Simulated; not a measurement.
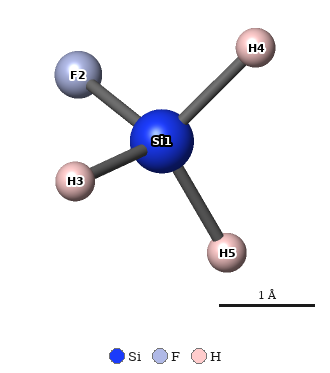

**Figure 1.** The input geometry (ball-and-stick view, seen at a tilt; atoms are numbered from 1 in the order of the input).

## Run report: SiH₃F, geometry relaxation

- system: SiH₃F
- method: RKS PBE0-D4/def2-TZVP

Figures and captions count atoms from 1; the log counts them from 0 in places.

Input file:
```yaml
crystal:
  periodic: [false, false, false]
  atoms:
    - {symbol: Si, position_ang: [0.011247, 0.049012, 1.111912]}
    - {symbol: F, position_ang: [-1.131252, -0.671610, 0.251577]}
    - {symbol: H, position_ang: [-0.332209, -0.097758, 2.545988]}
    - {symbol: H, position_ang: [0.050689, 1.479427, 0.729162]}
    - {symbol: H, position_ang: [1.304202, -0.609937, 0.814953]}
basis:
  gaussian: {orbitals: def2-TZVP}
hamiltonian: {xc: pbe0, dispersion: d4}
relax: {f_tol: 0.005, max_steps: 200}
```

Run as:
```bash
dft run in.yaml --threads 4 --pin off --events-out ev --progress --plain --max-ram 9574MiB
```

What the program printed:
```
Functional definition: PBE0
  name "PBE0"
  cite "Adamo & Barone, J. Chem. Phys. 110, 6158 (1999) doi:10.1063/1.478522"
  cite "Perdew, Burke & Ernzerhof, Phys. Rev. Lett. 77, 3865 (1996) doi:10.1103/PhysRevLett.77.3865"
  parent pbe
  parameter a = 0.25
  parameter kappa = 0.804
  parameter beta = 0.06672455060314922
  exchange = (1 - a)*pbe_x(kappa = kappa, mu = beta*pi^2/3) + a*exact_x
  correlation = pbe_c(beta = beta)
556 factors; their error is unknown
mean field evaluation 1: about -10638.8754 eV, gradient 3.0e1 eV
mean field evaluation 2: about -10637.2726 eV, gradient 4.6e1 eV
mean field evaluation 4: about -10640.1055 eV, gradient 4.5e-1 eV
mean field evaluation 8: about -10640.1496 eV, gradient 3.5e-3 eV
mean field -10640.14957535 eV, -391.0182847416 hartree, gradient 4.3e-5 eV, S^2 0.000000; 0 other end points of the search recorded, 0 dependent functions left out
the calculation of the forces begins
reference -10640.14959975 eV, -391.0182856385 hartree; 13, 13 occupied and 73, 73 virtual orbitals, 556 factors
relax step   1: F+E_penalty+E_count = -10640.18801606 eV  Δ(F+E_penalty+E_count) = +0.000e0 eV  max|allowed force component| = 6.757e-2 eV/Å  Δτ_max = 0.0000 Å  (20 SCF iters, accepted)
these checks for a lower state are left out or cut short: starts, cluster_reference, orbital_swaps, neighbouring_geometries, increment
556 factors; their error is unknown
mean field evaluation 16: about -10640.1497 eV, gradient 1.6e-4 eV
mean field -10640.14965610 eV, -391.0182877092 hartree, gradient 7.8e-6 eV, S^2 0.000000; 0 other end points of the search recorded, 0 dependent functions left out
the calculation of the forces begins
reference -10640.14968050 eV, -391.0182886061 hartree; 13, 13 occupied and 73, 73 virtual orbitals, 556 factors
relax step   2: F+E_penalty+E_count = -10640.18809961 eV  Δ(F+E_penalty+E_count) = -8.355e-5 eV  max|allowed force component| = 2.749e-2 eV/Å  Δτ_max = 0.0021 Å  (20 SCF iters, accepted)
these checks for a lower state are left out or cut short: starts, cluster_reference, orbital_swaps, neighbouring_geometries, increment
556 factors; their error is unknown
mean field -10640.14960723 eV, -391.0182859132 hartree, gradient 9.2e-6 eV, S^2 0.000000; 0 other end points of the search recorded, 0 dependent functions left out
the calculation of the forces begins
reference -10640.14963163 eV, -391.0182868098 hartree; 13, 13 occupied and 73, 73 virtual orbitals, 556 factors
relax step   3: F+E_penalty+E_count = -10640.18805272 eV  Δ(F+E_penalty+E_count) = +4.689e-5 eV  max|allowed force component| = 4.024e-2 eV/Å  Δτ_max = 0.0026 Å  (20 SCF iters, rejected (line search))
these checks for a lower state are left out or cut short: starts, cluster_reference, orbital_swaps, neighbouring_geometries, increment
556 factors; their error is unknown
mean field -10640.14967710 eV, -391.0182884808 hartree, gradient 8.0e-5 eV, S^2 0.000000; 0 other end points of the search recorded, 0 dependent functions left out
the calculation of the forces begins
reference -10640.14970150 eV, -391.0182893776 hartree; 13, 13 occupied and 73, 73 virtual orbitals, 556 factors
relax step   4: F+E_penalty+E_count = -10640.18812324 eV  Δ(F+E_penalty+E_count) = -2.363e-5 eV  max|allowed force component| = 2.016e-3 eV/Å  Δτ_max = 0.0008 Å  (17 SCF iters, accepted)
556 factors; their error is unknown
mean field evaluation 32: about -10637.2855 eV, gradient 4.6e1 eV
```

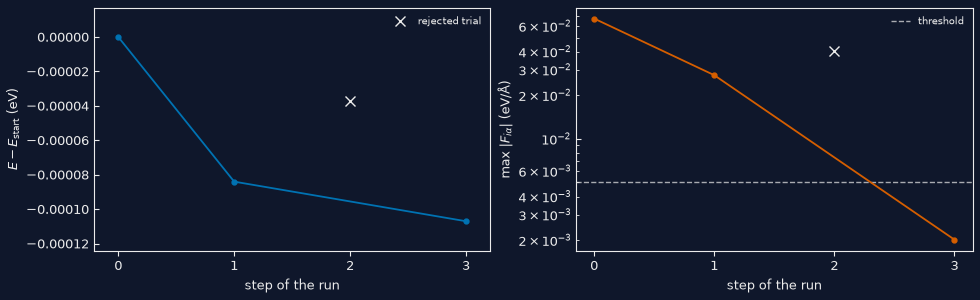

**Figure 2.** Progress of the relaxation, step by step (the first geometry is step 0 here and step 1 in the log). The atoms keep their places after the best rigid fit (all moves are under 0.005 Å). After 3 geometry steps the energy has fallen by next to nothing (0.0 eV). The largest force component goes from 0.068 to 0.002 eV/Å. The line search rejected the trial step at point 2 (counted from 0) and went back.

```
mean field -10640.14967710 eV, -391.0182884808 hartree, gradient 8.0e-5 eV, S^2 0.000000; 1 other end points of the search recorded, 0 dependent functions left out
the calculation of the forces begins
reference -10640.14970150 eV, -391.0182893776 hartree; 13, 13 occupied and 73, 73 virtual orbitals, 556 factors
Total energy: -10640.18814764 eV, -391.0197022473 hartree
Atom 0 at     0.009313     0.047992     1.112552 Å, force    -0.000969    -0.000735    -0.002016 eV/Å
Atom 1 at    -1.130275    -0.671115     0.250047 Å, force     0.000341     0.000223     0.000288 eV/Å
Atom 2 at    -0.330973    -0.097128     2.547332 Å, force     0.000108     0.000146     0.001120 eV/Å
Atom 3 at     0.051089     1.478585     0.728882 Å, force    -0.000031     0.000669     0.000296 eV/Å
Atom 4 at     1.303522    -0.609199     0.814778 Å, force     0.000551    -0.000302     0.000312 eV/Å
Dipole moment:     0.188268     0.118809     0.142554 e Å
```

Trajectory as extended XYZ (Å, eV, eV/Å), 4 frames, from step=1 to step=4:
```
5
Properties=species:S:1:pos:R:3:forces:R:3 step=1 energy=-10640.18802
Si    0.0112    0.0490    1.1119   -0.0676  -0.0390  -0.0053
F    -1.1313   -0.6716    0.2516    0.0413   0.0249   0.0147
H    -0.3322   -0.0978    2.5460    0.0115   0.0061   0.0013
H     0.0507    1.4794    0.7292    0.0064   0.0062  -0.0057
H     1.3042   -0.6099    0.8150    0.0083   0.0019  -0.0050
5
Properties=species:S:1:pos:R:3:forces:R:3 step=2 energy=-10640.18810
Si    0.0096    0.0482    1.1130   -0.0275  -0.0177  -0.0196
F    -1.1309   -0.6715    0.2501    0.0244   0.0155   0.0173
H    -0.3315   -0.0975    2.5476    0.0028   0.0020  -0.0013
H     0.0518    1.4784    0.7285   -0.0022   0.0038   0.0018
H     1.3037   -0.6085    0.8144    0.0025  -0.0035   0.0018
5
Properties=species:S:1:pos:R:3:forces:R:3 step=3 energy=-10640.18805 accepted=F
Si    0.0096    0.0482    1.1127    0.0195   0.0123   0.0149
F    -1.1288   -0.6702    0.2511   -0.0402  -0.0254  -0.0305
H    -0.3313   -0.0974    2.5466    0.0008   0.0011   0.0160
H     0.0505    1.4779    0.7286    0.0042   0.0156  -0.0006
H     1.3027   -0.6094    0.8145    0.0157  -0.0037   0.0002
5
Properties=species:S:1:pos:R:3:forces:R:3 step=4 energy=-10640.18812
Si    0.0093    0.0480    1.1126   -0.0010  -0.0007  -0.0020
F    -1.1303   -0.6711    0.2500    0.0003   0.0002   0.0003
H    -0.3310   -0.0971    2.5473    0.0001   0.0001   0.0011
H     0.0511    1.4786    0.7289    0.0000   0.0007   0.0003
H     1.3035   -0.6092    0.8148    0.0006  -0.0003   0.0003
```

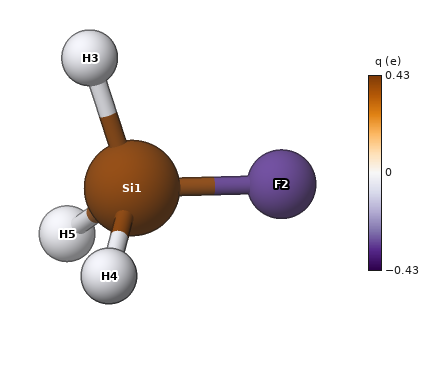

**Figure 3.** Mulliken charges, as the colour of each atom (ball-and-stick view, seen at a tilt; atoms are numbered from 1 in the order of the input; Mulliken charges depend strongly on the basis). By element: Si +0.41, F −0.32 and H −0.03 e.

Key numbers:

| quantity | value |
| --- | --- |
| outcome | converged |
| total energy | −10640.1881 eV |
| mean-field energy | −10640.1497 eV |
| dispersion energy | −0.0384 eV |
| SCF solution under orbital rotations | stable |
| largest force (length of the vector) at the end | 0.002 eV/Å |
| dipole moment | 1.27 D |
| hardware | 4 threads of Intel Xeon @ 2.50GHz, 31 GiB of memory available, shared host |
| wall time | 2.2 s (CPU time 7.1 s) |
| peak memory | 0.44 GiB |
